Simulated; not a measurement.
# BaTiO₃: single-point calculation

System: BaTiO₃ (Pm-3m, 5 atoms in the cell).
Method: DFT, PBE, plane waves, PAW, spin-polarised.

The structure derives from an entry of the Crystallography Open Database.

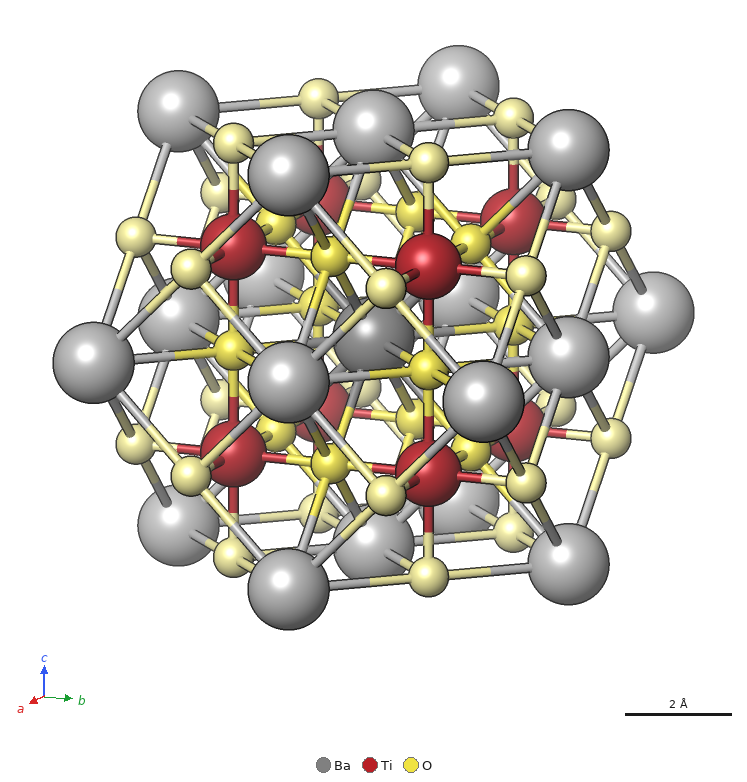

**Figure 1.** The structure as given in the input (ball-and-stick view of the cell of the calculation, seen slightly off an axis; neighbours outside the cell are drawn fainter).

## Input
```yaml
crystal:
  lattice:
    - [4.0135456746, 0.0, 0.0]
    - [0.0, 4.0135456746, 0.0]
    - [0.0, 0.0, 4.0135456746]
  atoms:
    - { symbol: Ba, position: [0.5, 0.5, 0.5] }
    - { symbol: Ti, position: [0.0, 0.0, 0.0], spin: 0.05 }
    - { symbol: O, position: [0.5, 0.0, 0.0] }
    - { symbol: O, position: [0.0, 0.5, 0.0] }
    - { symbol: O, position: [0.0, 0.0, 0.5] }
basis:
  ecutwfc: 300
  ecutrho_ratio: 4
kpoints:
  mp_grid: { grid: [4, 4, 4] }
hamiltonian:
  xc: pbe
scf:
  occupations: { method: gaussian, width: 0.05 }
output:
  forces: true
  stress: true
  eigenvalues: true
  populations: true
magnetization:
  spin_polarized: true
```

Run on 1 thread of Intel Xeon @ 2.70GHz, 189 GiB of memory available, shared host.

Command:
```bash
dft run input.yaml --threads 1 --pin off --max-ram 2560MiB --backend cpu --events-out ev --progress --plain --runs-dir out
```

## Log
```
Warning: basis.ecutwfc = 300 eV is below the records' recommended 420 eV, and the density's cutoff is lower with it unless basis.ecutrho_ratio is high enough to keep the records' density cutoff: compare with a run at a higher cutoff
Warning: basis.ecutrho_ratio = 4 (ecutrho = 1200 eV) is below the records' recommended 1680 eV
Engine: dft, x86_64-unknown-linux-gnu
Pseudopotentials: kind: paw
Pseudopotential: Ba, paw, valence charge 10, recommended cutoff 420 eV (normal), Ba.paw
Pseudopotential: Ti, paw, valence charge 12, recommended cutoff 420 eV (normal), Ti.paw
Pseudopotential: O, paw, valence charge 6, recommended cutoff 420 eV (normal), O.paw
Functional definition: PBE
  parameter kappa = 0.804
  parameter beta = 0.06672455060314922
  exchange = pbe_x(kappa = kappa, mu = beta*pi^2/3)
  correlation = pbe_c(beta = beta)
Crystal: 5 atoms, lattice volume = 64.652 Å³
Basis set: ecut = 300 eV, 751 PW (Γ), exchange–correlation on 48×48×48 points (8 copies of the dense FFT grid, shifted against one another)
Bands: 26, of which v1, the nominal top of the filled ones, is band 20 counted from 1 (19 counted from 0)
Symmetry: 48 space group operations
Space group: Pm-3m (ITA 221), of the structure as read, at distance tolerance 4.0e-5 Å
Magnetic group: BNS 221.92 (UNI 1594), of the structure as read, at distance tolerance 4.0e-5 Å
k-points: 10 of 64
Non-local potential: Ba, projectors of the file, l = 0: 3, l = 1: 2, l = 2: 2, l = 3: 2
Non-local potential: Ti, projectors of the file, l = 0: 3, l = 1: 2, l = 2: 3, l = 3: 1
Non-local potential: O, projectors of the file, l = 0: 2, l = 1: 2, l = 2: 1
PAW form: soft (Blöchl's): semilocal exchange-correlation on the pseudo side does not see the compensation charge
PAW one-centre angular grid: Ba, 194 points (default); XC on 64 Gauss nodes
PAW one-centre angular grid: Ti, 590 points (default); XC on 64 Gauss nodes
PAW one-centre angular grid: O, 110 points (default); XC on 64 Gauss nodes
Initial density: superposition of atomic densities (chi_scale 0.1, normalization cell, long waves kept (reshape's long-wave potential 0.00 eV rms))
Starting moments: Σ|m| = 0.05 μB on 1 of 5 sites
Initial wavefunctions: pseudopotential atomic-orbital guess
Functional: x = pbe(κ = 0.804, μ = 0.2195149727645171), c = pbe(β = 0.06672455060314922)
SCF iter   1: F=—  HF=-10158.884774 eV  |F-HF|=—  |Δ(HF+E_count)|=         —  Δρ=3.05e-2 (↑3.05e-2 ↓2.93e-2)  dr2=2.12e0  dr2_m=1.09e-3  M=0.000 μB ∫|m|=0.006 μB  β_m=0.30  ethr=3.10e-3  ⟨swp⟩=7.0  Hψ=2668  notcnv=0
Mixer restart at iter 1: flushing history
preconditioner: auto → Resta (q_TF=auto, 2.518 Å⁻¹)  ε∞=5.6  [insulator: Δε(μ)=2.133 eV  Ē_g=11.847 eV  σ=0.050 eV  W_gap=1.00  n_scr=18 (ndim 8)  ℏωp=25.3 eV  f_vac=0.000  D(μ)=0.00/eV (n_scr^D=0)  ε∞_Penn≈5.6]
spin=Collinear: Resta preconditioning applied to the charge; magnetization (m = ρ↑ − ρ↓) channel mixes plain (no charge-response kernel on spin).
SCF iter   2: F=—  HF=-10158.318424 eV  |F-HF|=—  |Δ(HF+E_count)|=   5.66e-1  Δρ=2.00e-2 (↑2.00e-2 ↓1.93e-2)  dr2=9.98e-1  dr2_m=5.67e-4  M=0.000 μB ∫|m|=0.004 μB  β_m=0.58  ethr=3.10e-3  ⟨swp⟩=2.0  Hψ=765  notcnv=0  defer=35
SCF iter   3: F=—  HF=-10157.940563 eV  |F-HF|=—  |Δ(HF+E_count)|=   3.78e-1  Δρ=5.65e-3 (↑5.54e-3 ↓5.65e-3)  dr2=6.96e-2  dr2_m=6.35e-6  M=0.000 μB ∫|m|=0.001 μB  β_m=0.70  ethr=2.50e-3  ⟨swp⟩=2.4  Hψ=940  notcnv=0  defer=35
SCF iter   4: F=—  HF=-10157.965975 eV  |F-HF|=—  |Δ(HF+E_count)|=   2.54e-2  Δρ=2.26e-3 (↑2.26e-3 ↓2.25e-3)  dr2=1.24e-2  dr2_m=6.08e-7  M=0.000 μB ∫|m|=0.001 μB  β_m=0.77  ethr=1.74e-4  ⟨swp⟩=2.4  Hψ=1118  notcnv=0  defer=33
SCF iter   5: F=—  HF=-10157.968774 eV  |F-HF|=—  |Δ(HF+E_count)|=   2.80e-3  Δρ=5.61e-4 (↑5.61e-4 ↓5.57e-4)  dr2=6.71e-4  dr2_m=2.94e-8  M=0.000 μB ∫|m|=0.000 μB  β_m=0.88  ethr=3.10e-5  ⟨swp⟩=2.1  Hψ=798  notcnv=0  defer=33
SCF iter   6: F=—  HF=-10157.969326 eV  |F-HF|=—  |Δ(HF+E_count)|=   5.52e-4  Δρ=1.50e-4 (↑1.50e-4 ↓1.50e-4)  dr2=5.46e-5  dr2_m=5.81e-10  M=0.000 μB ∫|m|=0.000 μB  β_m=0.94  ethr=1.68e-6  ⟨swp⟩=2.0  Hψ=795  notcnv=0  defer=33
SCF iter   7: F=—  HF=-10157.970201 eV  |F-HF|=—  |Δ(HF+E_count)|=   8.76e-4  Δρ=3.19e-5 (↑3.17e-5 ↓3.19e-5)  dr2=1.50e-6  dr2_m=1.11e-10  M=0.000 μB ∫|m|=0.000 μB  β_m=0.97  ethr=1.37e-7  ⟨swp⟩=2.0  Hψ=920  notcnv=0  defer=33
SCF iter   8: F=—  HF=-10157.970203 eV  |F-HF|=—  |Δ(HF+E_count)|=   1.25e-6  Δρ=7.36e-6 (↑7.20e-6 ↓7.36e-6)  dr2=1.82e-7  dr2_m=5.91e-12  M=0.000 μB ∫|m|=0.000 μB  β_m=0.99  ethr=3.74e-9  ⟨swp⟩=2.4  Hψ=862  notcnv=0  defer=33
SCF iter   9: F=—  HF=-10157.970203 eV  |F-HF|=—  |Δ(HF+E_count)|=   7.16e-8  Δρ=2.61e-6 (↑2.61e-6 ↓2.58e-6)  dr2=2.28e-8  dr2_m=2.33e-13  M=0.000 μB ∫|m|=0.000 μB  β_m=0.99  ethr=4.55e-10  ⟨swp⟩=2.0  Hψ=670  notcnv=0  defer=33
SCF iter  10: F=-10157.970203 eV  HF=-10157.970203 eV  |F-HF|=5.04e-9  |Δ(HF+E_count)|=   2.79e-9  Δρ=1.27e-6 (↑1.27e-6 ↓1.27e-6)  dr2=5.39e-9  dr2_m=6.27e-15  M=0.000 μB ∫|m|=0.000 μB  ethr=5.70e-11  ⟨swp⟩=7.5  Hψ=2356  notcnv=0
SCF 1 converged in 10 iterations: F = -10157.970203 eV  dr2 = 5.39e-9
  greatest PAW one-centre occupation: 1.000 electrons in one spin orbital (limit 2), on the Ti atom at site 1 (counted from 0), in its partial waves of l = 1
```

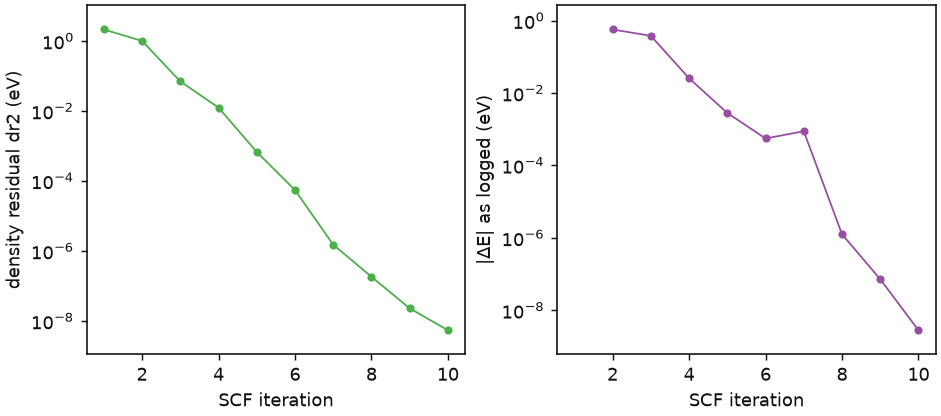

**Figure 2.** Convergence of the self-consistent field: density residual dr2 and size of the energy change against the SCF iteration. The residual falls at every step.

```
WARN: the starting moments were not kept: the SCF closed with an absolute magnetisation of 8.0e-8 μB, where they sum to 0.05 μB in size (1 site). That is at most 0.1 of that sum. Measured as dr2_m measures the in/out step, that magnetisation stands 1.4e-15 eV from none, at or under the dr2_threshold of 1.0e-7 eV: it is no larger than a step whose dr2_m would equal this threshold. The system may hold no moment; this SCF shows only that its start led to no more than that. To try another start: raise the starting moments (crystal.atoms[].spin, magnetization.per_species, magnetization.initial_magnetization, or on a non-collinear deck that types none of these the spinor_matrix: blocks that start its atoms; where the total moment is fixed, keep their sum and leave initial_magnetization as it is; typed ones take the place of any that the run laid by itself, positive ones on a crystal's lanthanoids without a Hubbard term where scf.initial_density.shell_occupations: [] is typed) or, if the notice of its spin-set hold's release reads "site moments contracting" or "site moments show no strong build", lengthen the hold (scf.mixing.spin_hold: { on: { confirm: 4 } }). Each may lead to a state that holds a moment. A second SCF, from the converged charge density, with the starting moments and any scf.initial_density.shell_occupations laid on it anew, would have followed, and was not run: the deck does not ask for one (magnetization.retry_lost_moments is false, the default). To let it run, set magnetization.retry_lost_moments: true and run the deck again, where that key's refused combinations let it; where memory then withholds it, that run's warning says so.
SCF converged after 10 iterations
Magnetization: 0.0000 μB (20.0000 up, 20.0000 down)
Absolute magnetization: 0.0000 μB (∫|ρ↑−ρ↓|, with the PAW one-centre terms)
Spin contamination: 0.0000 ħ² per cell (⟨S²⟩ above its minimum at these occupations)
Per-site moments (μB) at R_I (Å): [(-1.345769121811615e-9, 1.1706772122835336), (-1.6051122056163623e-8, 0.82779379538625), (1.2634423349200936e-8, 0.82779379538625), (1.263442324697014e-8, 0.82779379538625), (1.2634423276726824e-8, 0.82779379538625)]
Free energy (F): -10157.970203 eV
Harris-Foulkes:  -10157.970203 eV  (|F-HF|=5.04e-9)
Internal energy: -10157.970203 eV  (E = F + TS)
E sigma→0 (E₀):  -10157.970203 eV
Fermi energy:    11.096393 eV
--- Per-component energies (eV) ---
  E_band       = -146.371674
  E_kinetic    = 979.299288
  E_local      = -2102.021477  (includes V_loc(G=0)·N_el)
  E_nonlocal   = 194.821109
  E_hartree    = 819.180856
  E_xc         = -494.043245
  E_vxc        = -549.443965  (∫ρ·V_xc dr)
  E_paw        = -6742.131787  (= ΣΔE_a)
  E_vpaw       = -307.422441  (= ΣTr[D̂ρ^β])
  E_aug_tail   = 0.032505  (compensation charges beyond the density's cutoff)
  E_ewald      = -2813.107453
  E_smearing   = -0.000000  (= −TS)
  E_closure    = 0.000000  (closes the sum)
  Σ components = -10157.970203   (vs F -10157.970203, Δ=0.00e0)
--- Forces (eV/Å), atoms counted from 1 ---
  atom   1  Ba     0.00000000     0.00000000     0.00000000
  atom   2  Ti     0.00000000    -0.00000000     0.00000000
  atom   3  O      0.00000000    -0.00000000    -0.00000000
  atom   4  O      0.00000000     0.00000000     0.00000000
  atom   5  O      0.00000000     0.00000000     0.00000000
  max |Σ_I F_I| component: 3.83e-29 eV/Å
--- Stress (GPa, compression-positive) ---
        0.139302       0.000000       0.000000
        0.000000       0.139302       0.000000
        0.000000       0.000000       0.139302
  P = ⅓ Tr σ = 0.1393 GPa (1.393 kbar)
--- Band table (eV; the first three rows and the last of 20) ---
  k-point 0 ↑: bands = ["-46.5198", "-22.7145", "-22.7145", "-22.7145", "-14.4769", "-6.7189", "-6.0532", "-6.0532", "0.3354", "0.3354", "0.3354", "7.9181", "7.9181", "7.9181", "9.1072", "9.1072", "9.1072", "10.0850", "10.0850", "10.0850", "11.9485", "11.9485", "11.9485", "14.0364", "14.0364", "15.3502"]
  k-point 1 ↑: bands = ["-46.5197", "-22.7389", "-22.7153", "-22.7153", "-14.4192", "-6.7833", "-6.0385", "-5.9646", "0.4170", "0.4170", "0.5322", "7.0599", "7.7317", "7.7317", "8.6243", "8.6243", "8.6962", "9.0098", "9.7653", "9.7653", "12.0030", "12.8668", "12.8668", "14.0325", "15.2296", "16.3066"]
  k-point 2 ↑: bands = ["-46.5187", "-22.7618", "-22.7124", "-22.7124", "-14.3598", "-6.9278", "-6.0232", "-5.7679", "0.5040", "0.5040", "0.7243", "6.2816", "7.4518", "7.4518", "8.3166", "8.3477", "8.3942", "8.3942", "9.5597", "9.5597", "12.0706", "13.6371", "13.6371", "14.0407", "16.0183", "17.3562"]
  k-point 9 ↓: bands = ["-46.5156", "-22.7525", "-22.7525", "-22.7525", "-14.2195", "-5.8280", "-5.8280", "-5.8280", "-0.3618", "-0.3618", "-0.3618", "5.7774", "6.4697", "6.4697", "7.8619", "7.8619", "7.8619", "10.2443", "10.2443", "10.2443", "14.3261", "14.3261", "14.3261", "16.9703", "16.9703", "16.9703"]
--- Löwdin populations: 5 sites ---
  site symbol       q [e]    m [muB]
     0     Ba      8.2249    -0.0000
     1     Ti     10.7734    -0.0000
     2      O      6.8875     0.0000
     3      O      6.8875     0.0000
     4      O      6.8875     0.0000
  spilling = 0.008480 (of n_electrons = 40.000000)
```

## Results in brief

- outcome: converged
- space group (tolerance 0.01 Å): Pm-3m (221)
- electrons treated: 40
- free energy: −10157.9702 eV
- Fermi energy: 11.096 eV
- gap on the k-point mesh: 1.70 eV
- net moment of the cell: 0.00 μB
- integrated absolute moment: 0.00 μB
- pressure: 0.14 GPa
- largest force (length of the vector): under 0.001 eV/Å
- wall time: 3.2 s
- peak memory: 0.35 GiB

## Remarks

Settings chosen away from the usual ones: volume 12.930 A^3/atom. These settings are looser than, or depart from, a standard set-up, so the numbers are not reference values for this system. The program warns: the cutoff is below the recommended one; some starting moments were not kept.
